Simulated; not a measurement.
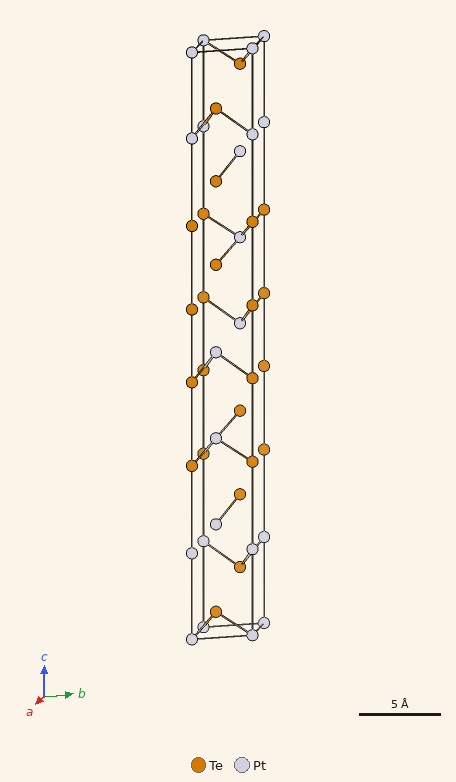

Figure 1. The structure (ball-and-stick view of the cell 3 times as large as that of the calculation, set on its symmetry axes, seen slightly off an axis). An atom can appear more than once, as a periodic image.

Run report: Pt3Te4, single-point calculation

Pt3Te4 (R-3m, 7 atoms in the cell), computed with DFT PBE, scalar-relativistic, plane waves, PAW, PAW set soft_1, no spin polarisation.

The structure derives from an entry of the Crystallography Open Database. Figures and captions count atoms from 1; the log counts them from 0 in places.

**Output**
```
basis.fft_grid_basis auto: the FFT boxes are laid along the combinations [[1, -1, 0], [0, 1, 0], [0, -1, 1]] of the cell's own vectors, 4.008, 12.638 and 4.008 Å long. The dense box has 27×90×27 points. Along the cell's own vectors, as sized, it would have 90×90×90, 11.11 times as many. Of the 12 symmetry operations that the crystal satisfies within crystal.symmetry.tolerance (time reversal apart; of a slab, those that keep its plane) the dense box along the cell's own vectors carries 12, and the one as laid loses 8 of those. basis.fft_grid_basis: typed keeps the cell's own vectors: state it where this run's energies or levels are differenced outside the engine with another run's, or held beside a run that keeps those vectors. Those combinations have planes normal to reciprocal vector 3, as the cell's own vectors have. Each planar average written beside output.write_density, output.write_potential has a row for each plane of the box: 27. The volumetric files lie along those combinations, not along the cell's own vectors: a cube or XSF file states them, and fields.json those of NumPy files.
Engine: dft, aarch64-unknown-linux-gnu
Pseudopotentials: kind: paw
Pseudopotential: Te, paw, valence charge 16, recommended cutoff 420 eV (normal), [file]
Pseudopotential: Pt, paw, valence charge 18, recommended cutoff 420 eV (normal), [file]
Functional definition: PBE
  parameter kappa = 0.804
  parameter beta = 0.06672455060314922
  exchange = pbe_x(kappa = kappa, mu = beta*pi^2/3)
  correlation = pbe_c(beta = beta)
Crystal: 7 atoms, lattice volume = 172.854 Å³
Basis set: ecut = 420 eV, 3395 PW (Γ), FFT grids on a1−a2, a2, −a2+a3, exchange–correlation on 54×180×54 points (8 copies of the dense FFT grid, shifted against one another)
Bands: 71, of which v1, the nominal top of the filled ones, is band 59 counted from 1 (58 counted from 0)
Symmetry: 12 space group operations
Space group: R-3m (ITA 166), of the structure as read, at distance tolerance 5.6e-5 Å
k-points: 189 of 1728
Non-local potential: Te, projectors of the file, l = 0: 2, l = 1: 2, l = 2: 2, l = 3: 1
Non-local potential: Pt, projectors of the file, l = 0: 3, l = 1: 2, l = 2: 2, l = 3: 1
PAW form: soft (Blöchl's): semilocal exchange-correlation on the pseudo side does not see the compensation charge
PAW one-centre angular grid: Te, 590 points (default); XC on 64 Gauss nodes
PAW one-centre angular grid: Pt, 590 points (default); XC on 64 Gauss nodes
Initial density: superposition of atomic densities (chi_scale 0.1, normalization cell, long waves kept (reshape's long-wave potential 0.49 eV rms))
Initial wavefunctions: pseudopotential atomic-orbital guess
Functional: x = pbe(κ = 0.804, μ = 0.2195149727645171), c = pbe(β = 0.06672455060314922)
SCF iter   1: F=—  HF=-65499.022974 eV  |F-HF|=—  |Δ(HF+E_count)|=         —  Δρ=8.00e-2  dr2=2.68e1  ethr=3.10e-3  ⟨swp⟩=8.5  Hψ=56436  notcnv=0  defer=46
preconditioner: auto → Kerker (q_TF=auto, 2.560 Å⁻¹)  [metal: Δε(μ)=0.004 eV  Ē_g=7.951 eV  σ=0.150 eV  W_gap=0.02  n_scr=52 (ndim 8)  ℏωp=20.8 eV  f_vac=0.005  D(μ)=5.57/eV (n_scr^D=44)]
SCF iter   2: F=—  HF=-65497.007075 eV  |F-HF|=—  |Δ(HF+E_count)|=    2.02e0  Δρ=4.03e-2  dr2=8.97e0  ethr=3.10e-3  ⟨swp⟩=2.2  Hψ=19586  notcnv=0  defer=945
SCF iter   3: F=—  HF=-65496.294176 eV  |F-HF|=—  |Δ(HF+E_count)|=   7.13e-1  Δρ=6.83e-3  dr2=9.63e-1  ethr=3.10e-3  ⟨swp⟩=2.0  Hψ=17316  notcnv=0  defer=945
SCF iter   4: F=—  HF=-65496.247910 eV  |F-HF|=—  |Δ(HF+E_count)|=   4.63e-2  Δρ=1.99e-3  dr2=7.93e-2  ethr=8.16e-4  ⟨swp⟩=1.1  Hψ=15523  notcnv=0  defer=937
SCF iter   5: F=—  HF=-65496.243143 eV  |F-HF|=—  |Δ(HF+E_count)|=   4.77e-3  Δρ=8.81e-4  dr2=2.31e-2  ethr=6.72e-5  ⟨swp⟩=1.0  Hψ=12356  notcnv=0  defer=937
SCF iter   6: F=—  HF=-65496.241513 eV  |F-HF|=—  |Δ(HF+E_count)|=   1.63e-3  Δρ=3.96e-4  dr2=1.59e-3  ethr=1.96e-5  ⟨swp⟩=1.2  Hψ=12394  notcnv=0  defer=937
SCF iter   7: F=—  HF=-65496.241428 eV  |F-HF|=—  |Δ(HF+E_count)|=   8.50e-5  Δρ=1.64e-4  dr2=6.93e-5  ethr=1.35e-6  ⟨swp⟩=2.0  Hψ=20755  notcnv=0  defer=937
SCF iter   8: F=—  HF=-65496.241518 eV  |F-HF|=—  |Δ(HF+E_count)|=   9.02e-5  Δρ=5.09e-5  dr2=7.12e-6  ethr=5.87e-8  ⟨swp⟩=2.0  Hψ=21336  notcnv=0  defer=937
SCF iter   9: F=—  HF=-65496.241522 eV  |F-HF|=—  |Δ(HF+E_count)|=   4.04e-6  Δρ=1.61e-5  dr2=8.08e-7  ethr=6.03e-9  ⟨swp⟩=2.0  Hψ=17464  notcnv=0  defer=937
SCF iter  10: F=-65496.241522 eV  HF=-65496.241522 eV  |F-HF|=8.07e-9  |Δ(HF+E_count)|=   2.94e-7  Δρ=4.72e-6  dr2=6.42e-8  ethr=8.47e-11  ⟨swp⟩=18.4  Hψ=107537  notcnv=0
SCF 1 converged in 10 iterations: F = -65496.241522 eV  dr2 = 6.42e-8
  greatest PAW one-centre occupation: 1.000 electrons in one spin orbital (limit 2), on the Pt atom at site 4 (counted from 0), in its partial waves of l = 0
```

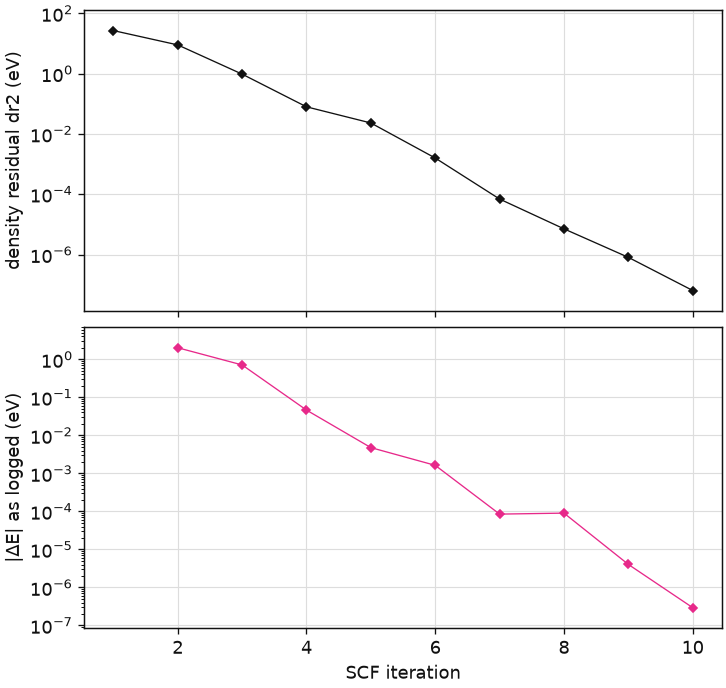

Figure 2. Convergence of the self-consistent field: density residual dr2 and size of the energy change against the SCF iteration. The residual falls at every step.

```
SCF converged after 10 iterations
Free energy (F): -65496.241522 eV
Harris-Foulkes:  -65496.241522 eV  (|F-HF|=8.07e-9)
Internal energy: -65496.208010 eV  (E = F + TS)
E sigma→0 (E₀):  -65496.224766 eV
Entropy (-TS):   -0.033512 eV (-4.787 meV/atom)
Fermi energy:    13.029564 eV
--- Per-component energies (eV) ---
  E_band       = -1722.057592
  E_kinetic    = 2474.157854
  E_local      = -12739.835530  (includes V_loc(G=0)·N_el)
  E_nonlocal   = 869.913196
  E_hartree    = 5710.831771
  E_xc         = -1185.346846
  E_vxc        = -1219.645636  (∫ρ·V_xc dr)
  E_paw        = -47131.723629  (= ΣΔE_a)
  E_vpaw       = -2528.314095  (= ΣTr[D̂ρ^β])
  E_aug_tail   = 0.003672  (compensation charges beyond the density's cutoff)
  E_ewald      = -13494.208498
  E_smearing   = -0.033512  (= −TS)
  E_closure    = 0.000000  (closes the sum)
  Σ components = -65496.241522   (vs F -65496.241522, Δ=0.00e0)
--- Forces (eV/Å), atoms counted from 1 ---
  atom   1  Te     0.00000000    -0.00000000     1.92182001
  atom   2  Te    -0.00000000     0.00000000    -1.92182001
  atom   3  Te    -0.00000000    -0.00000000     0.07801877
  atom   4  Te     0.00000000     0.00000000    -0.07801877
  atom   5  Pt    -0.00000000    -0.00000000     0.00000000
  atom   6  Pt     0.00000000     0.00000000    -0.77431131
  atom   7  Pt    -0.00000000    -0.00000000     0.77431131
  max |Σ_I F_I| component: 1.11e-16 eV/Å
--- Stress (GPa, compression-positive) ---
       -3.096033      -0.000000       0.000000
       -0.000000      -3.096033       0.000000
        0.000000       0.000000      -5.449365
  P = ⅓ Tr σ = -3.8805 GPa (-38.805 kbar)
--- Band table (eV; the first three rows and the last of 189) ---
  k-point 0: bands = ["-85.8946", "-84.9100", "-84.8921", "-40.0711", "-40.0711", "-40.0180", "-39.1151", "-39.1151", "-39.0593", "-39.0008", "-39.0008", "-38.9696", "-24.3500", "-24.3500", "-24.3482", "-24.3479", "-24.3428", "-24.3428", "-24.3355", "-24.3355", "-24.3321", "-24.3321", "-24.1608", "-24.1608", "-24.1608", "-24.1608", "-24.1510", "-24.1510", "-24.1510", "-24.1510", "-24.1479", "-24.1477", "-0.4557", "0.5819", "1.1464", "2.2623", "6.6222", "7.7529", "7.7529", "8.5759", "8.6993", "8.6993", "8.7555", "9.4833", "9.4833", "9.5354", "9.5354", "10.7820", "10.7820", "10.8600", "10.9235", "11.7545", "11.7702", "11.7702", "12.4239", "12.4239", "13.4380", "13.4380", "13.9021", "14.4757", "14.7197", "14.7197", "15.0072", "15.0072", "16.5780", "18.0219", "18.2792", "18.7251", "18.9712", "18.9712", "20.0138"]
  k-point 1: bands = ["-85.8946", "-84.9097", "-84.8924", "-40.0713", "-40.0712", "-40.0180", "-39.1160", "-39.1159", "-39.0625", "-39.0000", "-38.9977", "-38.9690", "-24.3499", "-24.3498", "-24.3481", "-24.3477", "-24.3432", "-24.3429", "-24.3353", "-24.3351", "-24.3322", "-24.3319", "-24.1608", "-24.1608", "-24.1606", "-24.1606", "-24.1511", "-24.1510", "-24.1510", "-24.1510", "-24.1478", "-24.1476", "-0.3818", "0.6276", "1.2050", "2.2585", "6.7131", "7.6743", "7.7880", "8.5244", "8.6559", "8.7081", "8.9432", "9.4208", "9.4643", "9.4892", "9.5635", "10.4619", "10.6898", "10.8478", "10.9523", "11.7445", "11.7733", "11.7766", "12.2658", "12.3173", "12.8390", "13.5327", "13.8160", "14.3038", "14.3808", "14.8449", "15.0134", "15.2476", "17.0395", "17.8947", "18.3772", "18.7269", "19.0482", "19.4784", "19.7056"]
  k-point 2: bands = ["-85.8946", "-84.9090", "-84.8932", "-40.0720", "-40.0713", "-40.0179", "-39.1185", "-39.1179", "-39.0703", "-38.9978", "-38.9906", "-38.9674", "-24.3497", "-24.3494", "-24.3481", "-24.3472", "-24.3441", "-24.3431", "-24.3348", "-24.3343", "-24.3323", "-24.3313", "-24.1608", "-24.1608", "-24.1600", "-24.1600", "-24.1513", "-24.1513", "-24.1509", "-24.1509", "-24.1474", "-24.1472", "-0.1661", "0.7604", "1.3672", "2.2458", "6.9614", "7.5321", "7.8814", "8.3468", "8.7392", "8.7429", "9.0716", "9.1497", "9.4008", "9.4011", "9.7747", "10.1477", "10.3153", "10.4787", "11.0108", "11.6207", "11.7164", "11.7274", "12.0806", "12.1472", "12.2261", "12.9841", "13.5882", "13.9085", "14.2203", "14.5067", "15.3055", "15.6936", "16.9705", "17.9701", "18.6778", "19.0523", "19.1008", "19.3409", "19.6832"]
  k-point 188: bands = ["-85.8946", "-84.9100", "-84.8921", "-40.0711", "-40.0711", "-40.0180", "-39.1151", "-39.1151", "-39.0593", "-39.0008", "-39.0008", "-38.9696", "-24.3500", "-24.3500", "-24.3482", "-24.3479", "-24.3428", "-24.3428", "-24.3355", "-24.3355", "-24.3321", "-24.3321", "-24.1608", "-24.1608", "-24.1608", "-24.1608", "-24.1510", "-24.1510", "-24.1510", "-24.1510", "-24.1479", "-24.1477", "-0.4404", "0.4560", "1.4047", "2.0762", "7.2006", "7.4903", "7.7531", "7.7531", "8.6981", "8.6981", "9.1881", "9.4831", "9.4831", "9.5372", "9.5372", "10.6146", "10.7893", "10.7893", "11.6549", "11.7575", "11.7575", "12.0779", "12.3748", "12.3748", "12.5451", "13.7382", "13.7382", "14.1689", "14.1689", "15.3387", "15.3499", "15.3499", "16.6290", "17.3974", "18.7492", "18.8575", "18.8575", "18.9362", "20.0463"]
```

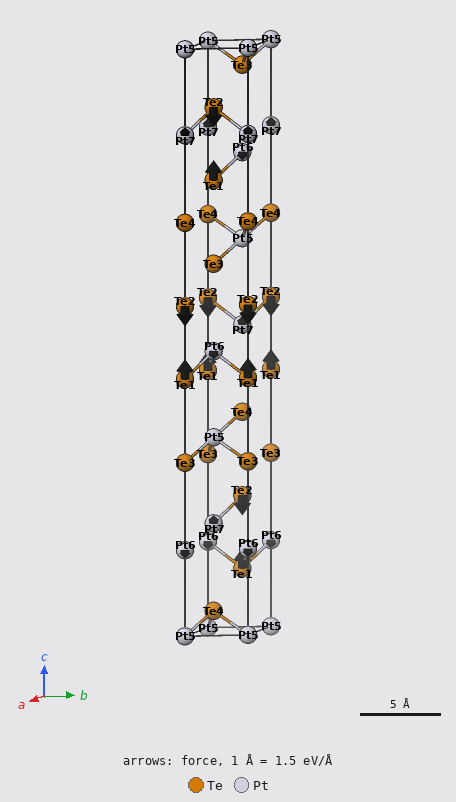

Figure 3. Forces on the atoms as black arrows (ball-and-stick view of the cell 3 times as large as that of the calculation, set on its symmetry axes, seen slightly off an axis; atoms are numbered from 1 in the order of the input); the smallest are left out. The largest act on Te1, Te2 (1.92 eV/Å); Pt6, Pt7 (0.77 eV/Å). The geometry is not a stationary point of this energy.

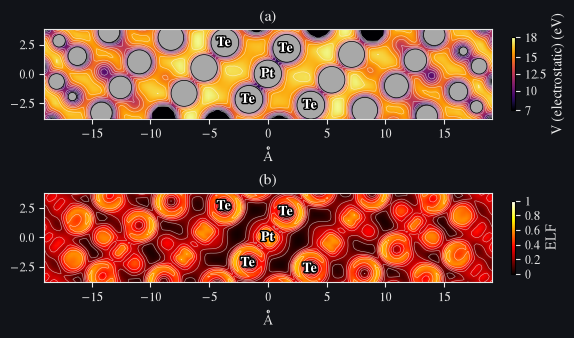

Figure 4. (a) electrostatic potential energy of an electron; (b) electron localisation function on the (111) plane of the conventional cell. Grey discs, where drawn, cover atomic cores. Te–Pt (2.71 Å): the ELF is about 0.50 at the midpoint. The strong features right at Pt lie inside the PAW spheres (semicore, d or f shells) and say nothing about bonding. Outside the cores the potential energy rises away from the atoms and is highest about 2.1 Å from the nearest atoms; outside the discs it spans about 11 eV, and its zero is arbitrary. The fields are those of the smooth PAW valence density.

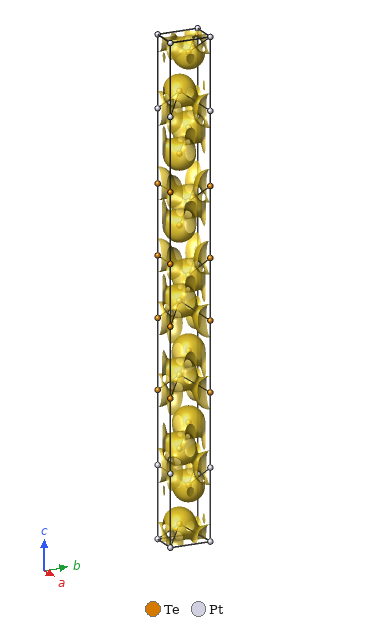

Figure 5. Isosurface of the valence charge density (pseudo) at 0.3 e/Å³ (yellow), seen slightly off an axis. Sticks mark near contacts. The outline is the cell set on symmetry axes. At this value the density is joined into sheets; it holds about 85 % of the electrons treated as valence (semicore included). On the grid the lowest density along these lines, outside the cores, is 0.47 e/Å³ (Te–Pt, 2.71 Å) and 0.39 e/Å³ (Te–Pt, 2.79 Å).

The run was set up as follows.

**The input**
```yaml
crystal:
  lattice:
    - [2.0040222988, 1.1570228136, 12.4246710493]
    - [-2.0040222988, 1.1570228136, 12.4246710493]
    - [0.0, -2.3140456273, 12.4246710493]
  atoms:
    - { symbol: Te, position: [0.4379551688, 0.4379551688, 0.4379551688] }
    - { symbol: Te, position: [0.5620448312, 0.5620448312, 0.5620448312] }
    - { symbol: Te, position: [0.2956084519, 0.2956084519, 0.2956084519] }
    - { symbol: Te, position: [0.7043915481, 0.7043915481, 0.7043915481] }
    - { symbol: Pt, position: [0.0, 0.0, 0.0] }
    - { symbol: Pt, position: [0.146594739, 0.146594739, 0.146594739] }
    - { symbol: Pt, position: [0.853405261, 0.853405261, 0.853405261] }
basis:
  ecutwfc: 420
kpoints:
  mp_grid: { grid: [12, 12, 12] }
hamiltonian:
  xc: pbe
  pseudopotentials: { kind: paw, paw: { folder: soft_1 } }
scf:
  occupations: { method: gaussian, width: 0.15 }
output:
  forces: true
  stress: true
  eigenvalues: true
  write_density: true
  write_potential: true
  elf: true
  volumetric_format: npy
```

Command:
```bash
dft run input.yaml --threads 4 --pin off --max-ram 8192MiB --backend cpu --events-out ev --progress --plain --runs-dir out
```

**Summary**

- outcome: converged
- space group (tolerance 0.01 Å): R-3m (166)
- electrons treated: 118
- free energy: −65496.2415 eV
- Fermi energy: 13.030 eV
- gap on the k-point mesh: none (metallic)
- pressure: −3.88 GPa
- largest force (length of the vector): 1.922 eV/Å
- hardware: 4 threads of Arm Neoverse V1, 24 GiB of memory available, shared host
- wall time: 46 s (CPU time 3 min)
- peak memory: 1.6 GiB

**Notes**

Spin–orbit coupling is left out, which matters for Pt.
